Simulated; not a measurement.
# What other settings do to the phonons of Tl (P6_3/mmc, 2 atoms in the cell)

Aim: a phonon run on Tl (P6_3/mmc, 2 atoms in the cell) at the usual settings, then tests of other inputs against it.

Main program and level: unnamed code; DFT PBEsol, scalar-relativistic, plane waves, PseudoDojo norm-conserving pseudopotentials.

### Step 1. Set-up

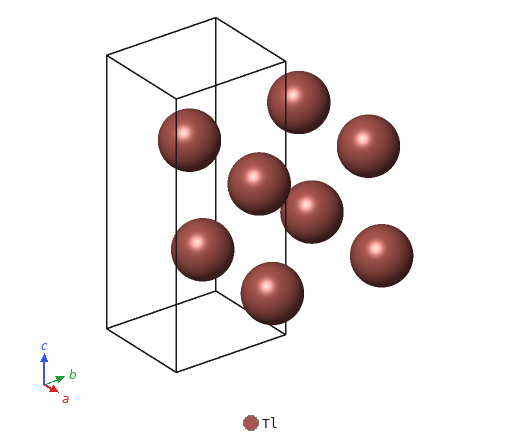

The starting structure, seen slightly off an axis (thallium brown). 2×2×1 cells are drawn.

### Step 2. Phonons on a q mesh

The cell comes from relaxations at this level that are not shown. The mesh has a single point along some directions, so zone-edge points there are not solved. Linear response on a 3×3×1 q mesh gives force constants as far as a supercell of that size would.

input.yaml reads:

```yaml
crystal:
  lattice:
    - [3.4826222414, 0.0, 0.0]
    - [-1.7413111207, 3.0160393329, 0.0]
    - [0.0, 0.0, 5.469433536]
  atoms:
    - { symbol: Tl, position: [0.3333333333, 0.6666666667, 0.25] }
    - { symbol: Tl, position: [0.6666666667, 0.3333333333, 0.75] }
kpoints:
  mp_grid: { grid: [12, 12, 6] }
hamiltonian:
  xc: pbesol
  pseudopotentials: { kind: nc, accuracy: standard }
scf:
  occupations: { method: methfessel_paxton, width: 0.15 }
output:
  eigenvalues: true
phonons:
  method: dfpt
  qmesh: [3, 3, 1]
  temperatures: { t_max: 1000, t_step: 50 }
  qpath:
    path:
      - [[0.0, 0.0, 0.0], [0.5, 0.0, 0.0], [0.33333333, 0.33333333, 0.0], [0.0, 0.0, 0.0], [0.0, 0.0, 0.5], [0.5, 0.0, 0.5], [0.33333333, 0.33333333, 0.5], [0.0, 0.0, 0.5]]
      - [[0.5, 0.0, 0.5], [0.5, 0.0, 0.0]]
      - [[0.33333333, 0.33333333, 0.5], [0.33333333, 0.33333333, 0.0]]
    npoints: 10
```

The run is started by

```
> dft run input.yaml --threads 8 --pin off --max-ram 14336MiB --backend cpu --events-out ev --progress --plain --runs-dir out
```

Numbers of over 12 decimals in the logs are rounded to 6 here.

Output:

```text
Engine: dft, x86_64-unknown-linux-gnu
Pseudopotentials: kind: nc
Pseudopotential: Tl, nc, valence charge 13, recommended cutoff 843.552974 eV (normal), Tl.nc.paw (PseudoDojo's, or run here from an input of PseudoDojo's; its table is named by hamiltonian.pseudopotentials.accuracy)
Functional definition: PBEsol
  exchange = pbesol_x
  correlation = pbesol_c
Crystal: 2 atoms, lattice volume = 57.449 Å³
Basis set: ecut = 843.552974 eV, 3223 PW (Γ), exchange–correlation on 72×72×108 points (8 copies of the dense FFT grid, shifted against one another)
Bands: 17, of which v1, the nominal top of the filled ones, is band 13 counted from 1 (12 counted from 0)
Symmetry: 24 space group operations
k-points: 76 of 864
Non-local potential: Tl, projectors of the file, l = 0: 2, l = 1: 2, l = 2: 2
Initial density: superposition of atomic densities (chi_scale 0.1, normalization cell)
Initial wavefunctions: pseudopotential atomic-orbital guess
Functional: x = pbesol(κ = 0.804, μ = 0.123457), c = pbesol(β = 0.046)
SCF iter   1: F=—  HF=-3302.988509 eV  |F-HF|=—  |Δ(HF+E_count)|=         —  Δρ=1.45e-2  dr2=1.75e-1  ethr=3.10e-3  ⟨swp⟩=5.9  Hψ=6170  notcnv=0
preconditioner: auto → Kerker (q_TF=auto, 2.391 Å⁻¹)  [metal: Δε(μ)=0.077 eV  Ē_g=13.408 eV  σ=0.150 eV  W_gap=0.38  n_scr=22 (ndim 8)  ℏωp=25.0 eV  f_vac=0.000  D(μ)=0.75/eV (n_scr^D=2)]
SCF iter   2: F=—  HF=-3302.938823 eV  |F-HF|=—  |Δ(HF+E_count)|=   4.97e-2  S|Δr|=    0.00e0  Δρ=7.67e-3  dr2=5.30e-2  ethr=6.75e-4  ⟨swp⟩=1.5  Hψ=2076  notcnv=0
SCF iter   3: F=—  HF=-3302.922045 eV  |F-HF|=—  |Δ(HF+E_count)|=   1.68e-2  S|Δr|=    0.00e0  Δρ=2.30e-3  dr2=1.71e-3  ethr=2.04e-4  ⟨swp⟩=2.4  Hψ=2091  notcnv=0  defer=1
SCF iter   4: F=—  HF=-3302.922009 eV  |F-HF|=—  |Δ(HF+E_count)|=   3.63e-5  S|Δr|=    0.00e0  Δρ=7.65e-4  dr2=2.11e-4  ethr=6.58e-6  ⟨swp⟩=2.9  Hψ=2440  notcnv=0  defer=13
SCF iter   5: F=—  HF=-3302.921934 eV  |F-HF|=—  |Δ(HF+E_count)|=   7.47e-5  S|Δr|=    0.00e0  Δρ=8.28e-5  dr2=3.37e-6  ethr=8.12e-7  ⟨swp⟩=2.1  Hψ=2149  notcnv=0  defer=13
SCF iter   6: F=—  HF=-3302.921933 eV  |F-HF|=—  |Δ(HF+E_count)|=   1.44e-6  S|Δr|=    0.00e0  Δρ=1.41e-5  dr2=1.28e-7  ethr=1.30e-8  ⟨swp⟩=2.1  Hψ=1544  notcnv=0  defer=13
SCF iter   7: F=—  HF=-3302.921942 eV  |F-HF|=—  |Δ(HF+E_count)|=   8.86e-6  S|Δr|=    0.00e0  Δρ=3.09e-6  dr2=7.31e-9  ethr=4.92e-10  ⟨swp⟩=3.0  Hψ=2328  notcnv=0  defer=13
SCF iter   8: F=—  HF=-3302.921942 eV  |F-HF|=—  |Δ(HF+E_count)|=  9.14e-10  S|Δr|=    0.00e0  Δρ=1.01e-6  dr2=4.41e-10  ethr=2.81e-11  ⟨swp⟩=2.0  Hψ=2257  notcnv=0  defer=13
SCF iter   9: F=-3302.921942 eV  HF=-3302.921942 eV  |F-HF|=4.55e-13  |Δ(HF+E_count)|=  6.32e-11  S|Δr|=    0.00e0  Δρ=1.18e-7  dr2=7.53e-12  ethr=1.00e-12  ⟨swp⟩=6.5  Hψ=8190  notcnv=0
SCF 1 converged in 9 iterations: F = -3302.921942 eV  dr2 = 7.53e-12
NSCF: frozen V_eff on 76 k-points
NSCF: frozen V_eff on 172 k-points
DFPT response loops at q = (0, 0, 0) (fractional): preconditioner auto → Kerker (q_TF=auto, 2.391 Å⁻¹) (partly filled bands, converged f_vac=0.000); β = 1.00, the filter's whole step (`scf.mixing.beta` (0.50) is not read by the response loops under this deck's `scf.mixing.preconditioner`; to damp them name `kerker` or `kerker_dos`, under which they read `scf.mixing.beta`, and type it under 1.00, their step now; both keys bind the ground state too); Broyden in place of MSR1
NSCF: frozen V_eff on 624 k-points
DFPT response loops at q = (0, 0.333333, 0) (fractional): mixed as the last ones told, above
NSCF: frozen V_eff on 624 k-points
DFPT response loops at q = (0.333333, 0.333333, 0) (fractional): mixed as the last ones told, above
SCF converged after 9 iterations
Stability not checked: this state was not tested for a lower state beside it, because cold or Methfessel-Paxton smearing, or corrected tetrahedra, fill the levels in a way that the test cannot read (fill_not_monotonic; see scf.lower_state_search)
Free energy (F): -3302.921942 eV
Harris-Foulkes:  -3302.921942 eV  (|F-HF|=4.55e-13)
Internal energy: -3302.922609 eV  (E = F + TS)
E sigma→0 (E₀):  -3302.922109 eV
Entropy (-TS):   0.000667 eV (0.334 meV/atom)
Fermi energy:    10.501754 eV
--- Per-component energies (eV) ---
  E_band       = 20.797199
  E_kinetic    = 1704.905904
  E_local      = -1665.207380  (includes V_loc(G=0)·N_el)
  E_nonlocal   = -571.044067
  E_hartree    = 557.884252
  E_xc         = -1035.006941
  E_vxc        = -563.625791  (∫ρ·V_xc dr)
  E_ewald      = -2294.454377
  E_smearing   = 0.000667  (= −TS)
  E_closure    = 0.000000  (closes the sum)
  Σ components = -3302.921942   (vs F -3302.921942, Δ=0.00e0)
--- Band table (eV; the first three rows and the last of 76) ---
  k-point 0: bands = [... 9 lower, -0.4960, 0.5159, 5.6045, 7.7669, 18.2873, 18.2873, 20.3799, 20.3799]
  k-point 1: bands = [... 9 lower, -0.5057, 0.6708, 4.5489, 9.1299, 18.4141, 18.4141, 19.9971, 20.2443]
  k-point 2: bands = [... 9 lower, -0.5404, 1.1533, 3.1359, 11.4614, 17.0382, 18.7747, 18.7747, 19.8497]
  k-point 75: bands = [... 9 lower, -0.4884, 6.4115, 6.4115, 9.5772, 9.5772, 10.7370, 10.7370, 18.3744]
--- Phonons (Γ-DFPT): 2 representative perturbations + reference (Σ response iterations 4) ---
  ASR residual: 1.135e-4 → 0.000e0 eV/Å²; symmetrization residual: 8.571e-14 eV/Å²
  ASR residual per site (eV/Å²): 1.14e-4 1.14e-4
  Γ frequencies (cm⁻¹): 0.00 0.00 0.00 31.15 31.15 91.78
--- Phonons (arbitrary-q DFPT): 3 irreducible q on the 3×3×1 mesh ---
  q = [0.0000, 0.0000, 0.0000] (star 1, of the zone-centre solve; hermiticity 5.39e-14, symmetrization 2.72e-14): -0.00 -0.00 0.00 31.15 31.15 91.78
  q = [0.0000, 0.3333, 0.0000] (star 6, 3 solved perturbations on 312 of 864 k-point pairs; hermiticity 6.35e-7, symmetrization 1.59e-13, the responses' own estimated error 5.5e-4 eV/Å²): 17.85 31.16 44.34 56.66 64.34 72.38
  q = [0.3333, 0.3333, 0.0000] (star 2, 2 solved perturbations in 436 linear systems a pass and spin channel, the states on 312 of 864 k-point pairs; hermiticity 7.60e-7, symmetrization 7.60e-7, the responses' own estimated error 5.8e-4 eV/Å²): 47.93 50.60 50.60 61.77 61.77 67.35
  sum rule: each row above includes the acoustic sum rule's correction from the zone centre's row sums; it moved no ω² by more than (0.39 cm⁻¹)²
  mesh force constants: q→R imaginary residual 1.27e-16; ASR residual 1.135e-4 → 0.000e0 eV/Å²; symmetrization residual 2.665e-15 eV/Å²
  interpolated dispersion: 93 rows × 6 modes
  density of states and harmonic sums: on the 21×21×11 q-mesh, interpolated from the force constants of a 3×3×1 supercell (no non-analytic term)
  largest difference from the sums on the solved wave vectors: F 7.57e-2 eV, S 1.04e-4 and C_V 2.87e-5 eV/K
  zero-point energy: 0.018332 eV/cell   skipped modes (ω ≤ 0): 3   left out of the sums: 1.03e-4 of the cell's modes: C_V's classical limit lies that fraction below 3 k_B per atom; for a crystal, a wire or a layer, F and S can be off by more, and a phonons.interpolated_qmesh denser along its periods is the remedy for the sampling
```

Wall time 86 s (8 threads of AMD EPYC 7R43, shared host); peak memory 2 GiB.

The column dr2 measures how far the density is from self-consistency, as an energy; F and HF (Harris–Foulkes) agree once it is small.

Numbers from this step:

* volume per atom: 28.72 Å³
* gap on the k-mesh: 0 eV
* sum-rule residual before enforcement: 1.14e-4 eV/Å²
* point group: 6/mmm
* highest optical mode at the zone centre (no LO-TO term): 91.78 cm⁻¹
* lowest optical zone-centre mode: 31.15 cm⁻¹
* lowest mode on the q mesh (acoustic modes at Γ apart): 17.85 cm⁻¹
* highest frequency at a solved wavevector (no LO-TO term at Γ): 91.78 cm⁻¹

Frequencies (cm⁻¹) solved at each irreducible wavevector; negative means imaginary. Frequencies by wavevector, by row:

| q in reciprocal lattice units | star | mode 1 | mode 2 | mode 3 | mode 4 | mode 5 | mode 6 |
| --- | --- | --- | --- | --- | --- | --- | --- |
| 0 0 0 | 1 | 0 | 0 | 0 | 31.1 | 31.1 | 91.8 |
| 0 0.3333 0 | 6 | 17.9 | 31.2 | 44.3 | 56.7 | 64.3 | 72.4 |
| 0.3333 0.3333 0 | 2 | 47.9 | 50.6 | 50.6 | 61.8 | 61.8 | 67.3 |

Symmetry leaves 3 wavevectors to solve. The lowest mode among them, the acoustic zeros apart, lies at q = (0, 0.333, 0) and is real, 17.9 cm⁻¹.

### Step 3. Test: a typed displacement of 0.0005 Å

The change under test: a typed displacement of 0.0005 Å. A short step drowns in force noise and a long one picks up anharmonic terms. Against the base run the input also has finite displacements, to which this key belongs, in place of linear response, in a 2×2×1 supercell.

Edit input.yaml of step 2 so:

```diff
@@ -18,4 +18,4 @@
 phonons:
-  method: dfpt
-  qmesh: [3, 3, 1]
+  method: fd
+  supercell: [2, 2, 1]
   temperatures: { t_max: 1000, t_step: 50 }
@@ -27 +27,2 @@
     npoints: 10
+  amplitude: 0.0005
```

Output:

```text
[...]
Crystal: 8 atoms, lattice volume = 229.798 Å³
Basis set: ecut = 843.552974 eV, 12805 PW (Γ), exchange–correlation on 144×144×108 points (8 copies of the dense FFT grid, shifted against one another)
Bands: 64, of which v1, the nominal top of the filled ones, is band 52 counted from 1 (51 counted from 0)
Symmetry: 96 space group operations
k-points: 28 of 216
[...]
SCF iter   1: F=—  HF=-13211.687767 eV  |F-HF|=—  |Δ(HF+E_count)|=         —  Δρ=2.50e-8  dr2=9.42e-13  ethr=1.00e-12  ⟨swp⟩=3.0  Hψ=4616  notcnv=0
[...]
SCF iter   2: F=-13211.687767 eV  HF=-13211.687767 eV  |F-HF|=0.00e0  |Δ(HF+E_count)|=    0.00e0  S|Δr|=    0.00e0  Δρ=1.50e-8  dr2=4.18e-13  ethr=1.00e-12  ⟨swp⟩=4.0  Hψ=6312  notcnv=0
SCF 1 converged in 2 iterations: F = -13211.687767 eV  dr2 = 4.18e-13
Symmetry: 1 space group operations
k-points: 112 of 216 (time reversal used)
iter 1 solved again at ethr=7.62e-8 eV; its pass at ethr=3.10e-3 eV (dr2=7.93e-5 eV) is discarded
[...]
SCF iter   9: F=-13211.687767 eV  HF=-13211.687767 eV  |F-HF|=0.00e0  |Δ(HF+E_count)|=  1.82e-12  S|Δr|=    0.00e0  Δρ=9.69e-10  dr2=4.25e-15  ethr=1.00e-12  ⟨swp⟩=4.1  Hψ=25140  notcnv=0
SCF 2 converged in 9 iterations: F = -13211.687767 eV  dr2 = 4.25e-15
SCF converged after 2 iterations
[...]
Free energy (F): -13211.687767 eV
[...]
Internal energy: -13211.690436 eV  (E = F + TS)
E sigma→0 (E₀):  -13211.688434 eV
Entropy (-TS):   0.002669 eV (0.334 meV/atom)
Fermi energy:    10.501754 eV
[...]
--- Band table (eV; the first three rows and the last of 28) ---
  k-point 0: bands = [... 48 lower, 7.7669, 9.9244, 9.9244, 9.9244, 11.1798, 11.1798, 11.1798, 11.8989, ... 8 higher]
  k-point 1: bands = [... 48 lower, 9.0262, 9.0262, 9.0262, 9.1299, 10.4436, 10.4436, 10.4436, 13.1096, ... 8 higher]
  k-point 2: bands = [... 48 lower, 8.1026, 8.1026, 8.1026, 9.2336, 9.2336, 9.2336, 11.4614, 15.0723, ... 8 higher]
  k-point 27: bands = [... 48 lower, 9.5772, 9.5772, 10.7370, 10.7370, 12.5437, 12.5437, 12.5437, 12.5437, ... 8 higher]
--- Phonons: 1 displaced member + reference (amplitude 0.0005 Å, Σ member SCF iterations 9) ---
  symmetry images taken by strict's conditions (phonons.symmetry_images: auto; settled by no image being taken that strict refuses)
  ASR residual: 4.798e-5 → 0.000e0 eV/Å²; symmetrization residual: 1.332e-15 eV/Å²
  largest component of a force at the reference: 1.6e-17 eV/Å
  ASR residual per site (eV/Å²): 4.80e-5 4.80e-5
  Γ frequencies (cm⁻¹): 0.00 0.00 0.00 31.15 31.15 91.78
[...]
```

The job ended after 1.8 min (8 threads; peak memory 3.5 GiB; 8.5 min of CPU time).

This step gave:

```yaml
atoms_in_the_supercell: 8
sum_rule_residual_before_enforcement: 4.80e-5 eV/Å²
highest_frequency_on_the_path_or_at_a_solved_wavevector: 91.8 cm⁻¹
```

Patterns of degenerate modes are one choice out of their space. Modes at Γ:

| mode | frequency (cm⁻¹) | symmetry |
| --- | --- | --- |
| 1 | 0.0 | acoustic |
| 2 | 0.0 | acoustic |
| 3 | 0.0 | acoustic |
| 4 | 31.1 | E2g |
| 5 | 31.1 | E2g |
| 6 | 91.8 | B1g |

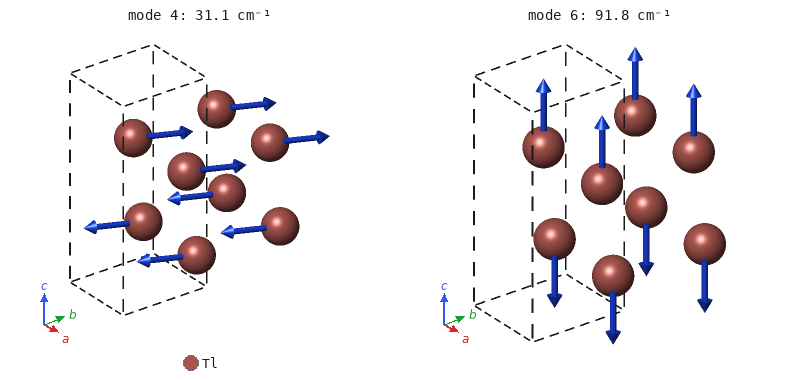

Displacement patterns of modes 4 and 6 at Γ; arrows are exaggerated. 2×2×1 cells are drawn.

With finite displacements and a typed displacement of 0.0005 Å in place of linear response, the modes at Γ move by less than 0.1 cm⁻¹.

(Continued in part 2 of 2.)

[Logs are printed without paths, hosts, clocks, repeated set-up lines and the standing remarks that a program may print on its own settings, such as how far it seeks lower states.]

[Hosts, paths, dates, database ids (printed as entryN), source tags and the programs' standing remarks are cut or masked in the printed files.]
